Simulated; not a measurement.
**Geometry relaxation of MnI₂ (part 1 of 2)**

- system: MnI₂ (C2/m, 3 atoms in the cell)
- method: DFT r2SCAN, scalar-relativistic, plane waves, PAW, spin-polarised

The structure derives from an entry of the Crystallography Open Database. It belongs to a series of runs on one base structure; here: uniaxial strain along a, b, c and atoms relaxed: -1.0 %. Figures and captions count atoms from 1; the log counts them from 0 in places.

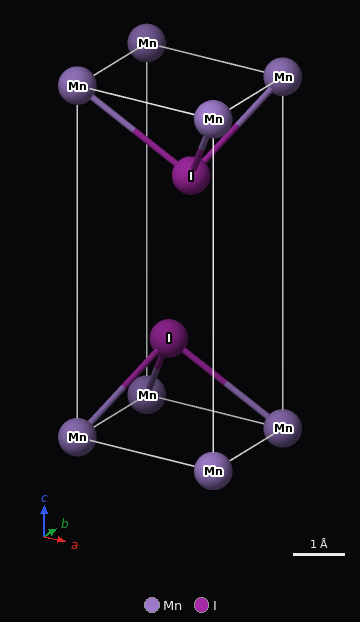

Fig. 1: The input geometry (ball-and-stick view of the cell of the calculation, seen slightly off an axis). An atom can appear more than once, as a periodic image. Near neighbours in the periodic cell (some may lie outside the picture): Mn has 6 I at 2.91 to 2.92 Å; I has 3 Mn at 2.91 to 2.92 Å.

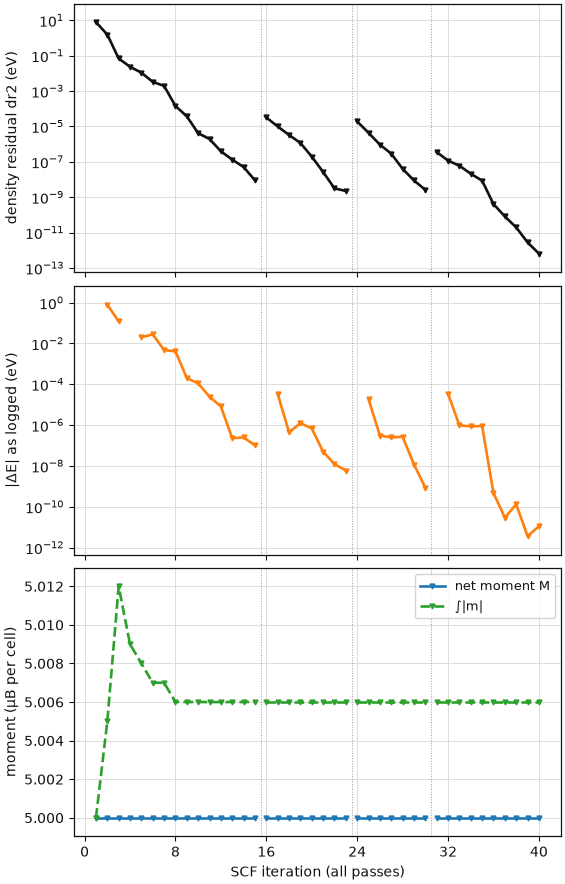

Fig. 2: Convergence of the self-consistent field: density residual dr2, size of the energy change and magnetic moment against the SCF iteration. The dotted lines part the SCF passes of the relaxation: geometry steps, rejected trials and re-solves on a re-selected basis. The passes take 15, 8, 7 and 10 iterations. The net moment stays at 5.0 μB per cell.

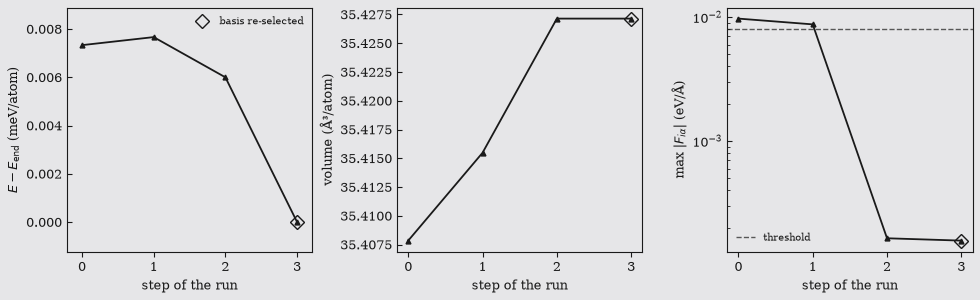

Fig. 3: Progress of the relaxation, step by step (the first geometry is step 0 here and step 1 in the log). Over 2 geometry steps the energy falls by next to nothing (0.0 meV per atom). The largest force component goes from 0.0097 to 0.00016 eV/Å. Pressure: 0.18 GPa at the start and 0.15 GPa at the end. The atoms keep their places relative to the cell (all moves are under 0.005 Å). Cell: a stays at 4.117 Å, b 4.156 → 4.157 Å (0.0 %), c 7.146 → 7.149 Å (0.0 %). Volume +0.1 %. The space group stays C2/m (No. 12). A last SCF at the same geometry on a re-selected plane-wave basis shifts the energy by next to nothing (0.0 meV per atom). (Atoms are counted from 1 in the order of the input.)

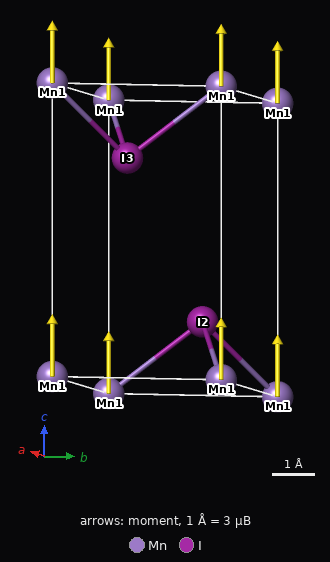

Fig. 4: Magnetic moments of the sites as yellow arrows (ball-and-stick view of the cell of the calculation, seen at an oblique angle; atoms are numbered from 1 in the order of the input); small moments hardly show. The run is collinear, so the axis drawn is arbitrary. Site moments: Mn1 (4.57 μB); I2, I3 (0.08 μB). They are counted near the atoms and needn't add up to the moment of the cell.

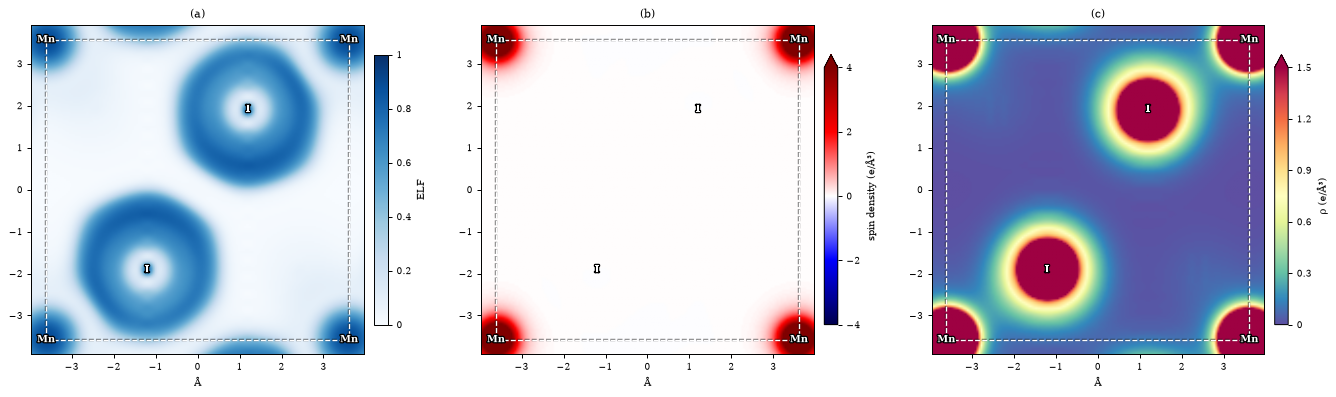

Fig. 5: (a) ELF; (b) spin density; (c) valence charge density (pseudo) on the (010) plane of the conventional cell. Atoms in the plane: Mn and I. Mn–I (2.92 Å): ρ at the midpoint is about 0.28 e/Å³, with its minimum of 0.23 e/Å³ about 1.2 Å from Mn; the ELF is about 0.60 at the midpoint, which marks a largely ionic contact. Away from the nuclei the density in this plane falls to 0.004 e/Å³ at its lowest. The strong features right at Mn lie inside the PAW spheres (semicore, d or f shells) and say nothing about bonding. The cell of the calculation (3 atoms) carries 5.0 μB net. In a PAW calculation such maps are meaningful between the atoms, not at the nuclei.

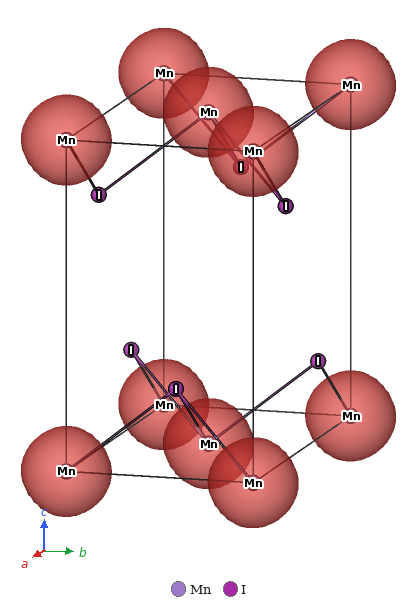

Fig. 6: Isosurface of the spin density at +0.2 e/Å³ (red), seen slightly off an axis. Sticks mark near contacts. The outline is the cell set on symmetry axes. The cell of the calculation (3 atoms) carries 5.0 μB net.

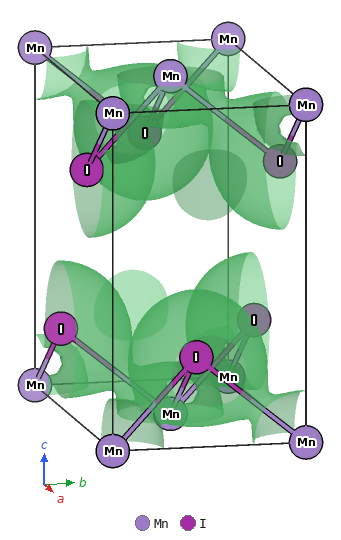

Fig. 7: Isosurface of the valence charge density (pseudo) at 0.2 e/Å³ (green), seen slightly off an axis. Sticks mark near contacts. The outline is the cell set on symmetry axes. At this value the density is joined into sheets; it holds about 90 % of the electrons treated as valence (semicore included). On the grid the lowest density along these lines, outside the cores, is 0.24 e/Å³ (Mn–I, 2.91 Å).

These pictures come from the run below.

### Input file
```yaml
crystal:
  lattice:
    - [4.1169853589, 0.0, 0.0]
    - [-2.0584926795, 3.6104317602, 0.0]
    - [0.0, 0.0, 7.1463179718]
  atoms:
    - { symbol: Mn, position: [0.0, 0.0, 0.0], spin: 5.03 }
    - { symbol: I, position: [0.3333333333, 0.6666666667, 0.2322828211] }
    - { symbol: I, position: [0.6666666667, 0.3333333333, 0.7677171789] }
basis:
  ecutwfc: 500
kpoints:
  mp_grid: { grid: [6, 6, 4] }
hamiltonian:
  xc: r2scan
scf:
  occupations: { method: gaussian, width: 0.02 }
output:
  forces: true
  stress: true
  eigenvalues: true
  populations: true
  write_density: true
  write_potential: true
  elf: true
  volumetric_format: npy
magnetization:
  spin_polarized: true
relax:
  adjacent_minimum: "off"
  f_tol: 0.008
  max_steps: 40
  cell: { stress_tol: 0.015, fix: [a, angles] }
```

Command:
```bash
dft run input.yaml --threads 1 --pin off --max-ram 2560MiB --backend cpu --events-out ev --progress --plain --runs-dir out
```

### Output
```
Warning: crystal.symmetry: narrowed to the stabiliser of the fixed cell quantities (relax.cell.fix) — unitary ops 4 → 2. The narrowing is safe, since a smaller group never makes results wrong: the run goes on under it, on as many k-points as the starting group would need, or more. Excluded: 2 operations that would move a fixed cell quantity at a test strain (relax.cell.fix fixes a, alpha, beta, gamma). The cell can leave their symmetry as it relaxes.
Warning: where an SCF of this run starts from atoms to list the orders of its open shells, Mn (site 0, from 0) starts with 5.00 μB on its 3d shell, in the place of the 5.03 μB that the deck gives it: its open shells can hold no more by Hund's first rule. To start from spheres of the given moment, type scf.initial_density.shell_occupations: []
Engine: dft, aarch64-unknown-linux-gnu
Pseudopotentials: kind: paw
Pseudopotential: Mn, paw, valence charge 15, recommended cutoff 500 eV (meta_gga), Mn.paw
Pseudopotential: I, paw, valence charge 17, recommended cutoff 500 eV (meta_gga), I.paw
Functional definition: r2SCAN
  parameter k0 = 0.174
  parameter k1 = 0.065
  parameter a1 = 4.9479
  exchange = r2scan_x(k0 = k0, k1 = k1, a1 = a1)
  correlation = r2scan_c
Crystal: 3 atoms, lattice volume = 106.224 Å³
Basis set: ecut = 500 eV, 2669 PW (Γ), exchange–correlation on 128×128×216 points (64 copies of the dense FFT grid, shifted against one another)
Bands: 33, of which v1, the nominal top of the filled ones, is band 25 counted from 1 (24 counted from 0)
Symmetry: 2 space group operations
k-points: 76 of 144
Non-local potential: Mn, projectors of the file, l = 0: 3, l = 1: 2, l = 2: 3, l = 3: 1
Non-local potential: I, projectors of the file, l = 0: 2, l = 1: 2, l = 2: 2, l = 3: 2
PAW form: soft (Blöchl's): semilocal exchange-correlation on the pseudo side does not see the compensation charge
PAW frozen core: Mn, regenerated for the run's functional (the file was generated under x = pbe(κ = 0.804, μ = 0.2195149727645171), c = pbe(β = 0.06672455060314922))
PAW frozen core: I, regenerated for the run's functional (the file was generated under x = pbe(κ = 0.804, μ = 0.2195149727645171), c = pbe(β = 0.06672455060314922))
PAW one-centre angular grid: Mn, 590 points (default); XC on 160 Gauss nodes
PAW one-centre angular grid: I, 590 points (default); XC on 160 Gauss nodes
Initial density: superposition of atomic densities (chi_scale 0.1, normalization cell, long waves kept (reshape's long-wave potential 0.15 eV rms))
Starting moments: Σ|m| = 5.03 μB on 1 of 3 sites
Initial wavefunctions: pseudopotential atomic-orbital guess
Functional: x = r2scan, c = r2scan; τ floored in thin density (d = 2e-4 eV/Å³)
SCF iter   1: F=—  HF=-18963.449351 eV  |F-HF|=—  |Δ(HF+E_count)|=         —  Δρ=3.68e-2 (↑3.68e-2 ↓3.54e-2)  dr2=7.90e0  dr2_τ=1.28e-2  dr2_m=3.73e-2  M=5.000 μB ∫|m|=5.000 μB  β_m=1.00  ethr=3.10e-3  ⟨swp⟩=9.0  Hψ=24576  notcnv=0
Mixer restart at iter 1: flushing history
preconditioner: auto → Resta (q_TF=auto, 2.398 Å⁻¹)  ε∞=3.7  [insulator: Δε(μ)=0.726 eV  Ē_g=10.031 eV  σ=0.020 eV  W_gap=1.00  n_scr=22 (ndim 8)  ℏωp=16.5 eV  f_vac=0.144  D(μ)=0.00/eV (n_scr^D=0)  ε∞_Penn≈3.7]
spin=Collinear: Resta preconditioning applied to the charge; magnetization (m = ρ↑ − ρ↓) channel mixes plain (no charge-response kernel on spin).
SCF iter   2: F=—  HF=-18962.646475 eV  |F-HF|=—  |Δ(HF+E_count)|=   8.03e-1  Δρ=1.55e-2 (↑1.38e-2 ↓1.55e-2)  dr2=1.56e0  dr2_τ=1.27e-2  dr2_m=3.47e-3  M=5.000 μB ∫|m|=5.005 μB  β_m=1.00  ethr=3.10e-3  ⟨swp⟩=3.7  Hψ=11757  notcnv=0  defer=360  κ⁻¹=1.0e0(r=1)
SCF iter   3: F=—  HF=-18962.526781 eV  |F-HF|=—  |Δ(HF+E_count)|=   1.20e-1  Δρ=5.86e-3 (↑5.86e-3 ↓4.85e-3)  dr2=6.93e-2  dr2_τ=1.34e-3  dr2_m=2.17e-3  M=5.000 μB ∫|m|=5.012 μB  β_m=1.00  ethr=3.10e-3  ⟨swp⟩=3.2  Hψ=8225  notcnv=0  defer=362  κ⁻¹=1.4e-2(r=2)
SCF iter   4: F=—  HF=-18962.474488 eV  |F-HF|=—  |Δ(HF+E_count)|=         —  Δρ=3.03e-3 (↑2.60e-3 ↓3.03e-3)  dr2=2.36e-2  dr2_τ=3.93e-4  dr2_m=6.19e-4  M=5.000 μB ∫|m|=5.009 μB  β_m=1.00  ethr=1.41e-4  ⟨swp⟩=2.8  Hψ=8461  notcnv=0  defer=371
Mixer restart at iter 4: flushing history
SCF iter   5: F=—  HF=-18962.494651 eV  |F-HF|=—  |Δ(HF+E_count)|=   2.02e-2  Δρ=2.04e-3 (↑1.93e-3 ↓2.04e-3)  dr2=1.09e-2  dr2_τ=1.57e-4  dr2_m=5.95e-5  M=5.000 μB ∫|m|=5.008 μB  β_m=1.00  ethr=4.81e-5  ⟨swp⟩=2.2  Hψ=5970  notcnv=0  defer=371  κ⁻¹=1.0e0(r=1)
SCF iter   6: F=—  HF=-18962.522402 eV  |F-HF|=—  |Δ(HF+E_count)|=   2.78e-2  Δρ=9.56e-4 (↑8.65e-4 ↓9.56e-4)  dr2=3.30e-3  dr2_τ=2.69e-5  dr2_m=1.28e-5  M=5.000 μB ∫|m|=5.007 μB  β_m=1.00  ethr=2.23e-5  ⟨swp⟩=2.5  Hψ=8697  notcnv=0  defer=371  κ⁻¹=1.6e-2(r=2)
SCF iter   7: F=—  HF=-18962.527164 eV  |F-HF|=—  |Δ(HF+E_count)|=   4.76e-3  Δρ=7.24e-4 (↑6.54e-4 ↓7.24e-4)  dr2=1.95e-3  dr2_τ=1.70e-5  dr2_m=9.16e-6  M=5.000 μB ∫|m|=5.007 μB  β_m=1.00  ethr=6.73e-6  ⟨swp⟩=2.0  Hψ=5912  notcnv=0  defer=369  κ⁻¹=1.0e-2(r=3)
SCF iter   8: F=—  HF=-18962.531283 eV  |F-HF|=—  |Δ(HF+E_count)|=   4.12e-3  Δρ=2.19e-4 (↑2.19e-4 ↓1.69e-4)  dr2=1.43e-4  dr2_τ=1.38e-6  dr2_m=2.71e-6  M=5.000 μB ∫|m|=5.006 μB  β_m=1.00  ethr=3.98e-6  ⟨swp⟩=2.5  Hψ=8757  notcnv=0  defer=369  κ⁻¹=3.8e-4(r=4)
SCF iter   9: F=—  HF=-18962.531485 eV  |F-HF|=—  |Δ(HF+E_count)|=   2.02e-4  Δρ=1.38e-4 (↑7.95e-5 ↓1.38e-4)  dr2=3.71e-5  dr2_τ=8.57e-7  dr2_m=2.21e-6  M=5.000 μB ∫|m|=5.006 μB  β_m=1.00  ethr=2.92e-7  ⟨swp⟩=2.8  Hψ=8416  notcnv=0  defer=366  κ⁻¹=2.9e-4(r=5)
SCF iter  10: F=—  HF=-18962.531595 eV  |F-HF|=—  |Δ(HF+E_count)|=   1.10e-4  Δρ=3.59e-5 (↑3.38e-5 ↓3.59e-5)  dr2=4.14e-6  dr2_τ=3.34e-8  dr2_m=1.03e-7  M=5.000 μB ∫|m|=5.006 μB  β_m=1.00  ethr=7.57e-8  ⟨swp⟩=2.0  Hψ=9056  notcnv=0  defer=366  κ⁻¹=8.7e-5(r=6)
SCF iter  11: F=—  HF=-18962.531619 eV  |F-HF|=—  |Δ(HF+E_count)|=   2.46e-5  Δρ=2.26e-5 (↑2.26e-5 ↓2.06e-5)  dr2=1.94e-6  dr2_τ=1.13e-8  dr2_m=2.54e-8  M=5.000 μB ∫|m|=5.006 μB  β_m=1.00  ethr=8.44e-9  ⟨swp⟩=2.0  Hψ=7676  notcnv=0  defer=366  κ⁻¹=1.7e-5(r=7)
SCF iter  12: F=—  HF=-18962.531627 eV  |F-HF|=—  |Δ(HF+E_count)|=   8.17e-6  Δρ=9.23e-6 (↑8.24e-6 ↓9.23e-6)  dr2=3.92e-7  dr2_τ=2.48e-9  dr2_m=6.93e-9  M=5.000 μB ∫|m|=5.006 μB  β_m=1.00  ethr=3.97e-9  ⟨swp⟩=2.0  Hψ=8748  notcnv=0  defer=366  κ⁻¹=8.1e-6(r=8)
SCF iter  13: F=—  HF=-18962.531628 eV  |F-HF|=—  |Δ(HF+E_count)|=   2.27e-7  Δρ=7.18e-6 (↑7.18e-6 ↓5.46e-6)  dr2=1.32e-7  dr2_τ=9.27e-10  dr2_m=3.02e-9  M=5.000 μB ∫|m|=5.006 μB  β_m=1.00  ethr=8.00e-10  ⟨swp⟩=2.0  Hψ=6459  notcnv=0  defer=366  κ⁻¹=2.5e-6(r=8)
SCF iter  14: F=—  HF=-18962.531628 eV  |F-HF|=—  |Δ(HF+E_count)|=   2.49e-7  Δρ=3.90e-6 (↑3.90e-6 ↓3.81e-6)  dr2=5.04e-8  dr2_τ=3.25e-10  dr2_m=4.39e-10  M=5.000 μB ∫|m|=5.006 μB  β_m=1.00  ethr=2.69e-10  ⟨swp⟩=2.4  Hψ=8006  notcnv=0  defer=366  κ⁻¹=2.5e-6(r=8)
SCF iter  15: F=-18962.531628 eV  HF=-18962.531628 eV  |F-HF|=1.56e-9  |Δ(HF+E_count)|=   1.01e-7  Δρ=1.38e-6 (↑1.07e-6 ↓1.38e-6)  dr2=8.95e-9  dr2_τ=3.08e-11  dr2_m=1.76e-10  M=5.000 μB ∫|m|=5.006 μB  ethr=1.03e-10  ⟨swp⟩=14.6  Hψ=36454  notcnv=0
SCF 1 converged in 15 iterations: F = -18962.531628 eV  dr2 = 8.95e-9
  greatest PAW one-centre occupation: 1.006 electrons in one spin orbital (limit 2), on the Mn atom at site 0 (counted from 0), in its partial waves of l = 1
relax step   1: F+E_penalty+E_count = -18962.53162807 eV  Δ(F+E_penalty+E_count) = +0.000e0 eV  max|allowed force component| = 9.737e-3 eV/Å  Δτ_max = 0.0000 Å  P = +0.183 GPa  Ω = 106.224 Å³  fix = [a, alpha, beta, gamma]  reactions: a +0.465 GPa; alpha +0.012, beta +0.006, gamma -0.011 GPa/rad  (15 SCF iters, dr2 threshold 1.00e-7 eV, accepted)
Crystal: 3 atoms, lattice volume = 106.246 Å³
Initial density: handed on by an earlier stage of this run
Starting moments: Σ|m| = 5.03 μB on 1 of 3 sites; this step starts from the density that it was given
Initial wavefunctions: those handed on with the density
iter 1 solved again at ethr=5.87e-8 eV; its pass at ethr=3.10e-3 eV (dr2=2.88e-5 eV) is discarded
```

Timing: the r2SCAN cell relaxation behind this (3 atoms in its input) took 7.3 min of wall time on one thread of Arm Neoverse V1, with a peak memory of 0.94 GiB. The host was shared, and the program was a development build.
